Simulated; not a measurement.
# RbCl: states at the band edges and the Seebeck coefficient

RbCl, cubic, space group Pm3̄m (No. 221); a = 3.785 Å. The bands were computed in the unnamed code with LDA on 18 × 18 × 18 k-points. The curves assume rigid bands and one relaxation time τ for all carriers. The cell was relaxed with the same functional.

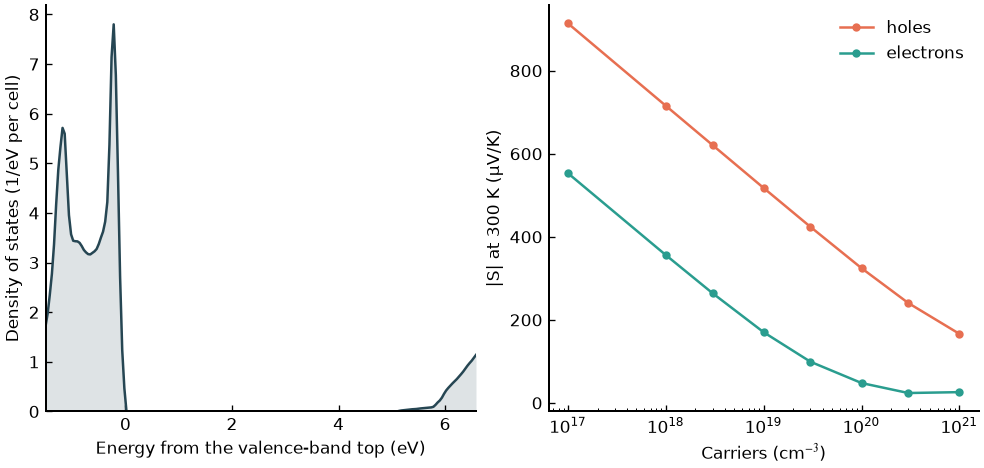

The computed gap is 5.10 eV; gaps from LDA are as a rule too small. Within 0.3 eV of the edges of the gap the cell has 1.4 states below and 0.0087 above, both spins counted. Where an edge holds more states, the same number of carriers leaves the Fermi level further out of the band, so |S| is larger for holes: 324 against 48 µV/K for electrons at 10²⁰ cm⁻³. A crystal with so wide a gap can hardly be doped like this; the curves show what its bands alone would give. RbCl normally takes another structure (Fm3̄m).

Wall times in the study that this comes from, which may hold more runs than are used here (unnamed code, LDA, RbCl, 2 atoms, cutoff 420 eV), all on 2 threads of Arm Neoverse V2, shared host:

| run | k-mesh | dense mesh | runs | wall time |
| --- | --- | --- | --- | --- |
| SCF | 4×4×4 | – | 1 | 0.38 s |
| cell relaxation | 6×6×6 | – | 3 | 1 to 2.6 s each |
| SCF, dense-mesh levels and bands, from a saved state | 6×6×6 | 18×18×18 | 1 | 3.4 s |
| SCF and states at listed k-points, from a saved state | 6×6×6 | – | 1 | 3.4 s |
